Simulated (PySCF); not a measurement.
# CHP (methylidynephosphane) at r2SCAN/cc-pVTZ

What is the vertical singlet–triplet gap of CHP (methylidynephosphane) at r2SCAN/cc-pVTZ? The job is set up through a Python script.

Program for the calculation: PySCF 2.14.0.

3 further runs of the same task are left out: 3 set aside as unsound or not needed.

### 1 Starting point

CHP: 3 atoms, total charge 0, spin state singlet. As SMILES, `C#P`. The shape is that of a GFN2-xTB optimisation.

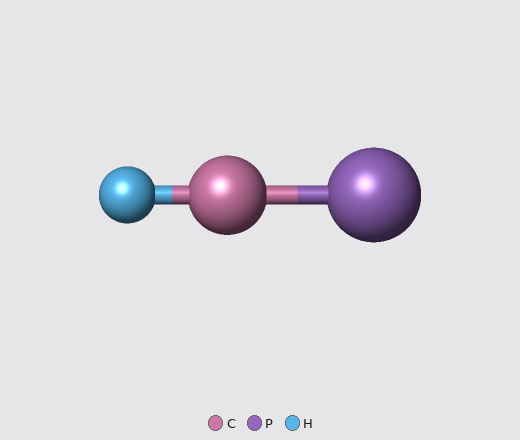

Viewed from a chosen angle; carbon pink, phosphorus purple, hydrogen blue.

### 2 The energy at r2SCAN/cc-pVTZ

The input, input.py:

```python
from pyscf import gto, dft

mol = gto.Mole()
mol.atom = 'C -0.137100 0.059840 -0.066440; P 1.149220 -0.512680 0.574210; H -1.012120 0.452840 -0.507770'
mol.max_memory = 1860
mol.basis = 'cc-pvtz'
mol.spin = 0
mol.verbose = 4
mol.build()

myscf = dft.RKS(mol, xc='r2scan')
myscf.conv_tol = 1e-10
myscf.grids.level = 5
myscf.kernel()
if not myscf.converged:
    myscf = myscf.newton().run(myscf.mo_coeff, myscf.mo_occ)

etot = myscf.e_tot
print('Final energy', etot)
```

Started as:

```console
OMP_NUM_THREADS=1 python input.py
```

Output:

```text
PySCF version 2.14.0

[INPUT] num. atoms = 3
[INPUT] num. electrons = 22
[INPUT] charge = 0
[INPUT] spin (= nelec alpha-beta = 2S) = 0
[INPUT] symmetry False subgroup None
[INPUT] Mole.unit = angstrom
[INPUT] Symbol           X                Y                Z      unit          X                Y                Z       unit  Magmom
[INPUT]  1 C     -0.137100000000   0.059840000000  -0.066440000000 AA   -0.259081451678   0.113081211294  -0.125553403716 Bohr   0.0
[INPUT]  2 P      1.149220000000  -0.512680000000   0.574210000000 AA    2.171711056873  -0.968824789542   1.085099637987 Bohr   0.0
[INPUT]  3 H     -1.012120000000   0.452840000000  -0.507770000000 AA   -1.912629605195   0.855743578248  -0.959546234270 Bohr   0.0

nuclear repulsion = 36.8451916548762
number of shells = 24
number of NR pGTOs = 117
number of NR cGTOs = 78
basis = cc-pvtz
ecp = {}

******** <class 'pyscf.dft.rks.RKS'> ********
method = RKS
initial guess = minao
damping factor = 0
level_shift factor = 0
DIIS = <class 'pyscf.scf.diis.CDIIS'>
diis_start_cycle = 1
diis_space = 8
diis_damp = 0
SCF conv_tol = 1e-10
SCF conv_tol_grad = None
SCF max_cycles = 50
direct_scf = True
direct_scf_tol = 1e-13
XC library pyscf.dft.libxc version 7.0.0
    S. Lehtola, C. Steigemann, M. J.T. Oliveira, and M. A.L. Marques.,  SoftwareX 7, 1–5 (2018)
XC functionals = r2scan
    J. W. Furness, A. D. Kaplan, J. Ning, J. P. Perdew, and J. Sun.,  J. Phys. Chem. Lett. 11, 8208-8215 (2020)
    J. W. Furness, A. D. Kaplan, J. Ning, J. P. Perdew, and J. Sun.,  J. Phys. Chem. Lett. 11, 9248-9248 (2020)
    J. W. Furness, A. D. Kaplan, J. Ning, J. P. Perdew, and J. Sun.,  J. Phys. Chem. Lett. 11, 8208-8215 (2020)
    J. W. Furness, A. D. Kaplan, J. Ning, J. P. Perdew, and J. Sun.,  J. Phys. Chem. Lett. 11, 9248-9248 (2020)
radial grids:
    Treutler-Ahlrichs [JCP 102, 346 (1995); DOI:10.1063/1.469408] (M4) radial grids

becke partition: Becke, JCP 88, 2547 (1988); DOI:10.1063/1.454033
pruning grids: <function nwchem_prune>
grids dens level: 5
symmetrized grids: False
atomic radii adjust function: <function treutler_atomic_radii_adjust>
small_rho_cutoff = 0
Set gradient conv threshold to 1e-05
Initial guess from minao.
tot grids = 110112
init E= -380.040428177189
  HOMO = -0.318628924913537  LUMO = -0.112576144266757  gap/eV = 5.60698
cycle= 1 E= -379.916926871305  delta_E= 0.124  |g|= 0.427  |ddm|= 1.45
  HOMO = -0.22222974316553  LUMO = -0.0207770466363035  gap/eV = 5.48181
cycle= 2 E= -379.447544975705  delta_E= 0.469  |g|= 1.18  |ddm|= 0.947
  HOMO = -0.254951141658393  LUMO = -0.0662700248950999  gap/eV = 5.13427
cycle= 3 E= -379.947617893816  delta_E= -0.5  |g|= 0.244  |ddm|= 0.903
  HOMO = -0.269494890247122  LUMO = -0.0796408964094503  gap/eV = 5.16619
cycle= 4 E= -379.968098217387  delta_E= -0.0205  |g|= 0.035  |ddm|= 0.16
  HOMO = -0.266517406372336  LUMO = -0.0794851775635312  gap/eV = 5.08941
cycle= 5 E= -379.968504209118  delta_E= -0.000406  |g|= 0.00442  |ddm|= 0.0314
  HOMO = -0.266685897004785  LUMO = -0.0793035395980262  gap/eV = 5.09893
cycle= 6 E= -379.968510590198  delta_E= -6.38e-06  |g|= 0.000901  |ddm|= 0.00746
  HOMO = -0.266738455635641  LUMO = -0.0793850132572359  gap/eV = 5.09815
cycle= 7 E= -379.968510879246  delta_E= -2.89e-07  |g|= 0.000197  |ddm|= 0.000691
  HOMO = -0.266723901872637  LUMO = -0.0793683569565238  gap/eV = 5.09820
cycle= 8 E= -379.968510889323  delta_E= -1.01e-08  |g|= 1.94e-05  |ddm|= 0.000153
  HOMO = -0.266722989986791  LUMO = -0.0793681220394434  gap/eV = 5.09819
cycle= 9 E= -379.968510889441  delta_E= -1.18e-10  |g|= 2.63e-06  |ddm|= 1.59e-05
  HOMO = -0.266722862518803  LUMO = -0.0793679866154167  gap/eV = 5.09819
cycle= 10 E= -379.968510889443  delta_E= -2.05e-12  |g|= 1.59e-07  |ddm|= 3.36e-06
  HOMO = -0.266722903418466  LUMO = -0.0793680268019356  gap/eV = 5.09819
Extra cycle  E= -379.968510889442  delta_E= 9.09e-13  |g|= 3.56e-07  |ddm|= 3.86e-07
converged SCF energy = -379.968510889442
Final energy -379.9685108894421
```

Wall time 12 s (1 thread of Arm Neoverse V1, shared host); peak memory 0.42 GiB.

### 3 The triplet

The input, job.py:

```python
from pyscf import gto, dft

system = gto.Mole()
system.atom = [
    ('C', (-0.137100, 0.059840, -0.066440)),
    ('P', (1.149220, -0.512680, 0.574210)),
    ('H', (-1.012120, 0.452840, -0.507770)),
]
system.basis = 'cc-pvtz'
system.spin = 2
system.max_memory = 1860
system.verbose = 4
system.build()

myscf = dft.UKS(system, xc='r2scan')
myscf.conv_tol = 1e-10
myscf.grids.level = 5
myscf.kernel()
if not myscf.converged:
    myscf = myscf.newton().run(myscf.mo_coeff, myscf.mo_occ)

e_final = myscf.e_tot
print('E = %.10f Eh' % e_final)
```

Started as:

```console
OMP_NUM_THREADS=1 python job.py
```

Output:

```text
PySCF version 2.14.0

[INPUT] num. atoms = 3
[INPUT] num. electrons = 22
[INPUT] charge = 0
[INPUT] spin (= nelec alpha-beta = 2S) = 2
[INPUT] symmetry False subgroup None
[INPUT] Mole.unit = angstrom
[INPUT] Symbol           X                Y                Z      unit          X                Y                Z       unit  Magmom
[INPUT]  1 C     -0.137100000000   0.059840000000  -0.066440000000 AA   -0.259081451678   0.113081211294  -0.125553403716 Bohr   0.0
[INPUT]  2 P      1.149220000000  -0.512680000000   0.574210000000 AA    2.171711056873  -0.968824789542   1.085099637987 Bohr   0.0
[INPUT]  3 H     -1.012120000000   0.452840000000  -0.507770000000 AA   -1.912629605195   0.855743578248  -0.959546234270 Bohr   0.0

nuclear repulsion = 36.8451916548762
number of shells = 24
number of NR pGTOs = 117
number of NR cGTOs = 78
basis = cc-pvtz
ecp = {}

******** <class 'pyscf.dft.uks.UKS'> ********
method = UKS
initial guess = minao
damping factor = 0
level_shift factor = 0
DIIS = <class 'pyscf.scf.diis.CDIIS'>
diis_start_cycle = 1
diis_space = 8
diis_damp = 0
SCF conv_tol = 1e-10
SCF conv_tol_grad = None
SCF max_cycles = 50
direct_scf = True
direct_scf_tol = 1e-13
number electrons alpha = 12  beta = 10
XC library pyscf.dft.libxc version 7.0.0
    S. Lehtola, C. Steigemann, M. J.T. Oliveira, and M. A.L. Marques.,  SoftwareX 7, 1–5 (2018)
XC functionals = r2scan
    J. W. Furness, A. D. Kaplan, J. Ning, J. P. Perdew, and J. Sun.,  J. Phys. Chem. Lett. 11, 8208-8215 (2020)
    J. W. Furness, A. D. Kaplan, J. Ning, J. P. Perdew, and J. Sun.,  J. Phys. Chem. Lett. 11, 9248-9248 (2020)
    J. W. Furness, A. D. Kaplan, J. Ning, J. P. Perdew, and J. Sun.,  J. Phys. Chem. Lett. 11, 8208-8215 (2020)
    J. W. Furness, A. D. Kaplan, J. Ning, J. P. Perdew, and J. Sun.,  J. Phys. Chem. Lett. 11, 9248-9248 (2020)
radial grids:
    Treutler-Ahlrichs [JCP 102, 346 (1995); DOI:10.1063/1.469408] (M4) radial grids

becke partition: Becke, JCP 88, 2547 (1988); DOI:10.1063/1.454033
pruning grids: <function nwchem_prune>
grids dens level: 5
symmetrized grids: False
atomic radii adjust function: <function treutler_atomic_radii_adjust>
small_rho_cutoff = 0
Set gradient conv threshold to 1e-05
tot grids = 110112
init E= -380.040428177189

[... the frontier-level lines of each cycle are left out ...]



cycle= 1 E= -379.816656288937  delta_E= 0.224  |g|= 0.197  |ddm|= 1.17


cycle= 2 E= -379.776501893501  delta_E= 0.0402  |g|= 0.314  |ddm|= 0.411


cycle= 3 E= -379.837571124118  delta_E= -0.0611  |g|= 0.0769  |ddm|= 0.276


cycle= 4 E= -379.8418123355  delta_E= -0.00424  |g|= 0.0223  |ddm|= 0.0904


cycle= 5 E= -379.842165853829  delta_E= -0.000354  |g|= 0.00432  |ddm|= 0.021


cycle= 6 E= -379.842181900883  delta_E= -1.6e-05  |g|= 0.00105  |ddm|= 0.00716


cycle= 7 E= -379.842184246794  delta_E= -2.35e-06  |g|= 0.000405  |ddm|= 0.00219


cycle= 8 E= -379.842184900234  delta_E= -6.53e-07  |g|= 0.000209  |ddm|= 0.00128


cycle= 9 E= -379.842185115804  delta_E= -2.16e-07  |g|= 8.29e-05  |ddm|= 0.00091


cycle= 10 E= -379.842185146546  delta_E= -3.07e-08  |g|= 2.42e-05  |ddm|= 0.000452


cycle= 11 E= -379.842185147255  delta_E= -7.09e-10  |g|= 1.08e-05  |ddm|= 5.47e-05


cycle= 12 E= -379.842185147371  delta_E= -1.16e-10  |g|= 4.2e-06  |ddm|= 1.71e-05


cycle= 13 E= -379.842185147396  delta_E= -2.44e-11  |g|= 2.24e-06  |ddm|= 1e-05


Extra cycle  E= -379.842185147414  delta_E= -1.81e-11  |g|= 3.37e-06  |ddm|= 1.11e-05
converged SCF energy = -379.842185147414  <S^2> = 2.0163031  2S+1 = 3.0108491
E = -379.8421851474 Eh
```

It took 28 s on 1 thread of Arm Neoverse V1, shared host; peak memory 0.41 GiB.

### 4 Outcome

Level: r2SCAN/cc-pVTZ.

```
                                        quantity          value
                           singlet: total energy  -379.96851 Eh
                          singlet: dipole moment         0.49 D
                            singlet: HOMO energy       -7.26 eV
                            singlet: LUMO energy       -2.16 eV
                          singlet: HOMO–LUMO gap        5.10 eV
                           triplet: total energy  -379.84219 Eh
                          triplet: dipole moment         1.21 D
     triplet: HOMO energy (highest over α and β)       -3.74 eV
                                   triplet: ⟨S²⟩          2.016
vertical energy of the triplet above the singlet       3.437 eV
```

**Reading.** At this shape the triplet lies 3.44 eV (79 kcal/mol) above the singlet. Mulliken charges (singlet) run from -0.32 on C1 to +0.18 on H3. Mulliken charges (triplet) run from -0.27 on C1 to +0.19 on H3.
